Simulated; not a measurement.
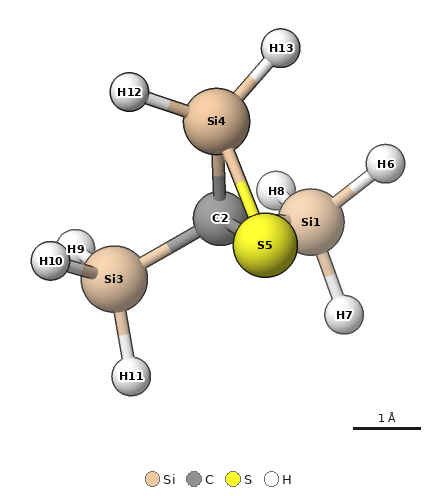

**Figure 1.** The input geometry (ball-and-stick view, seen at a tilt; atoms are numbered from 1 in the order of the input). Bond lengths as drawn: C–S 1.90 Å, C–Si 1.84 to 1.86 Å, H–Si 1.48 to 1.49 Å and S–Si 2.09 Å.

CH₈SSi₃: single-point calculation

System: CH₈SSi₃.
Method: RKS PBE-D4/def2-TZVPP.

The geometry comes from this level: PBE0-D4/def2-TZVP. Figures and captions count atoms from 1; the log counts them from 0 in places.

Output:
```
Functional definition: PBE
  name "PBE"
  cite "Perdew, Burke & Ernzerhof, Phys. Rev. Lett. 77, 3865 (1996) doi:10.1103/PhysRevLett.77.3865"
  parent pbe
  parameter kappa = 0.804
  parameter beta = 0.06672455060314922
  exchange = pbe_x(kappa = kappa, mu = beta*pi^2/3)
  correlation = pbe_c(beta = beta)
1800 factors; their error is unknown
mean field evaluation 1: about -35607.4253 eV, gradient 6.7e1 eV
mean field evaluation 2: about -35561.9262 eV, gradient 1.3e2 eV
mean field evaluation 4: about -35618.2557 eV, gradient 7.9e0 eV
mean field evaluation 8: about -35618.3980 eV, gradient 2.9e-1 eV
mean field evaluation 16: about -35618.3456 eV, gradient 4.0e-4 eV
mean field -35618.34563726 eV, -1308.9500591873 hartree, gradient 3.0e-5 eV, S^2 0.000000; 0 other end points of the search recorded, 0 dependent functions left out
the calculation of the forces begins
reference -35618.34568981 eV, -1308.9500611187 hartree; 36, 36 occupied and 275, 275 virtual orbitals, 1800 factors
Total energy: -35618.79285086 eV, -1308.9664939842 hartree
Atom 0 at    -1.749489     0.116691    -0.450878 Å, force    -0.050456    -0.003361     0.006835 eV/Å
Atom 1 at     0.087350     0.121834    -0.131628 Å, force    -0.097939    -0.166819     0.013940 eV/Å
Atom 2 at     1.025939    -1.488738    -0.163621 Å, force     0.020600    -0.044570     0.014220 eV/Å
Atom 3 at     0.775954     1.494264     0.885159 Å, force     0.044275     0.121749     0.253415 eV/Å
Atom 4 at     0.957130     1.435418    -1.193047 Å, force     0.143457     0.173730    -0.415465 eV/Å
Atom 5 at    -2.286683     1.490818    -0.272803 Å, force    -0.056862     0.136777     0.015192 eV/Å
Atom 6 at    -2.026826    -0.343144    -1.836657 Å, force    -0.030534    -0.046598    -0.142049 eV/Å
Atom 7 at    -2.420966    -0.806459     0.505143 Å, force    -0.075433    -0.097490     0.097001 eV/Å
Atom 8 at     0.411599    -2.445137     0.798123 Å, force    -0.062070    -0.105247     0.098388 eV/Å
Atom 9 at     2.441574    -1.244307     0.216829 Å, force     0.142956     0.021218     0.035901 eV/Å
Atom 10 at     0.978915    -2.081524    -1.525659 Å, force    -0.003349    -0.062275    -0.139196 eV/Å
Atom 11 at     1.980499     1.240237     1.702584 Å, force     0.139987    -0.037206     0.094064 eV/Å
Atom 12 at    -0.154496     2.475246     1.481455 Å, force    -0.114631     0.110093     0.067753 eV/Å
Dipole moment:     0.003165     0.061252     0.311487 e Å
```

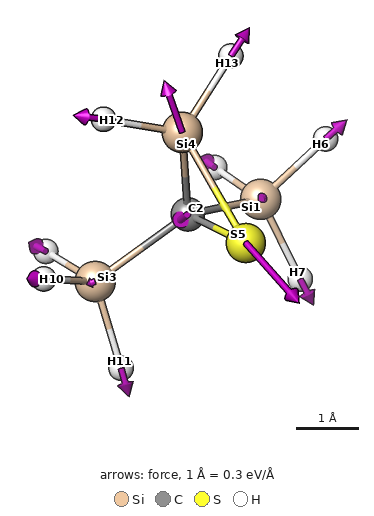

**Figure 2.** Forces on the atoms as pink arrows (ball-and-stick view, seen at a tilt; atoms are numbered from 1 in the order of the input). The largest act on S5 (0.47 eV/Å); Si4 (0.28 eV/Å); C2 (0.19 eV/Å); H12, H13 (0.17 eV/Å), among others. The geometry is not a stationary point of this energy.

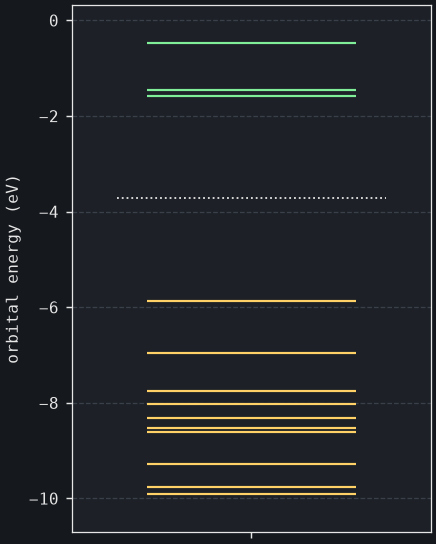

**Figure 3.** Orbital energies near the frontier; the dotted line parts filled from empty levels, and levels within 0.02 eV of each other stand side by side. Highest filled −5.87 eV, lowest empty −1.58 eV, 4.29 eV apart.

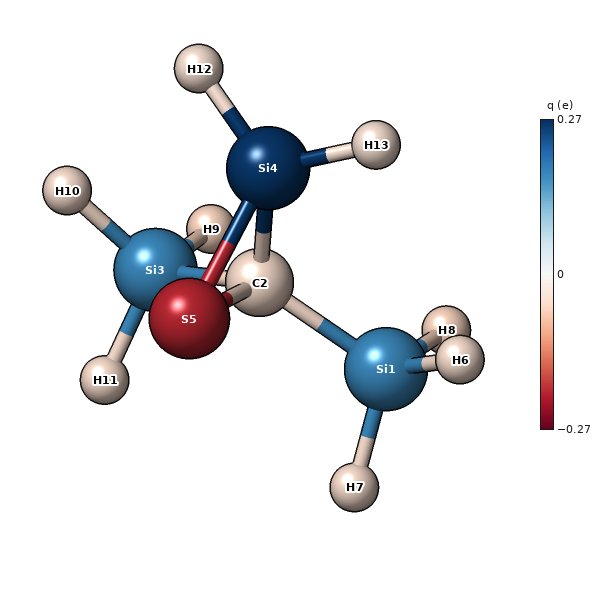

**Figure 4.** Mulliken charges, as the colour of each atom (ball-and-stick view, seen at a tilt; atoms are numbered from 1 in the order of the input). By element: Si +0.17 to +0.26, C −0.04, S −0.20 and H −0.06 to −0.04 e.

This output came from the following input.

Input:
```yaml
crystal:
  periodic: [false, false, false]
  atoms:
    - {symbol: Si, position_ang: [-1.749489, 0.116691, -0.450878]}
    - {symbol: C, position_ang: [0.087350, 0.121834, -0.131628]}
    - {symbol: Si, position_ang: [1.025939, -1.488738, -0.163621]}
    - {symbol: Si, position_ang: [0.775954, 1.494264, 0.885159]}
    - {symbol: S, position_ang: [0.957130, 1.435418, -1.193047]}
    - {symbol: H, position_ang: [-2.286683, 1.490818, -0.272803]}
    - {symbol: H, position_ang: [-2.026826, -0.343144, -1.836657]}
    - {symbol: H, position_ang: [-2.420966, -0.806459, 0.505143]}
    - {symbol: H, position_ang: [0.411599, -2.445137, 0.798123]}
    - {symbol: H, position_ang: [2.441574, -1.244307, 0.216829]}
    - {symbol: H, position_ang: [0.978915, -2.081524, -1.525659]}
    - {symbol: H, position_ang: [1.980499, 1.240237, 1.702584]}
    - {symbol: H, position_ang: [-0.154496, 2.475246, 1.481455]}
basis:
  gaussian: {orbitals: def2-TZVPP}
hamiltonian: {xc: pbe, dispersion: d4}
output: {forces: true, orbitals: {seedname: orbitals}}
```

Command:
```bash
dft run in.yaml --threads 4 --pin off --events-out ev --progress --plain --max-ram 10444MiB
```

Summary:

- outcome: converged
- total energy: −35618.7929 eV
- mean-field energy: −35618.3457 eV
- dispersion energy: −0.4472 eV
- SCF solution under orbital rotations: stable
- HOMO: −5.87 eV
- LUMO: −1.58 eV
- largest force (length of the vector): 0.473 eV/Å
- dipole moment: 1.52 D
- hardware: 4 threads of Arm Neoverse V2, 23 GiB of memory available, shared host
- wall time: 3.8 s (CPU time 14 s)
- peak memory: 0.55 GiB
